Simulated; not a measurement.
# Ca₂AsI: electron bands

Ca₂AsI in the trigonal space group R3̄m; a = 4.268 Å and c = 21.613 Å. The plot shows bands computed with LDA (a plane-wave cutoff of 420 eV and 9 × 9 × 9 k-points). Dots are the computed points. Zero is the top of the valence band.

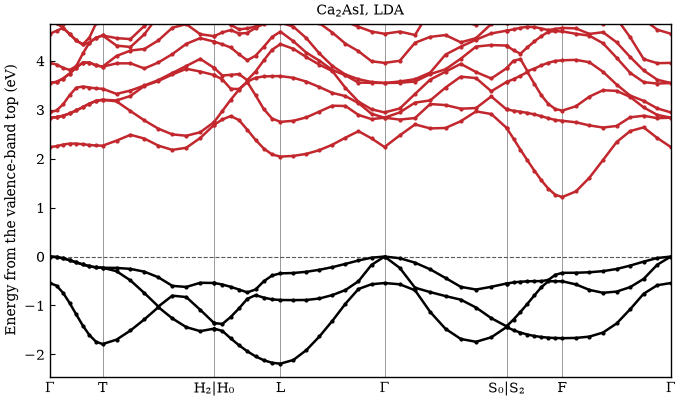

**Where on the path is the highest filled state?** At Γ.

**Where does the lowest empty state lie?** At F.

**Is the gap on this path direct, and how large is it?** Indirect, 1.22 eV; the smallest vertical gap is 1.55 eV.

LDA as a rule gives too small a gap, so the measured one is probably larger. Spin–orbit coupling is left out; with I in the crystal it would split and shift some of these bands, gaps included.

Wall times of the underlying runs (LDA, Ca2AsI, 4 atoms, k-mesh 9×9×9, cutoff 420 eV), all on 2 threads of Intel Xeon Platinum 8375C at 2.90GHz (Ice Lake), shared host:

| run | dense mesh | wall time |
| --- | --- | --- |
| cell relaxation | – | 27 s |
| SCF, dense-mesh levels and bands, from a saved state | 18×18×18 | 28 s |
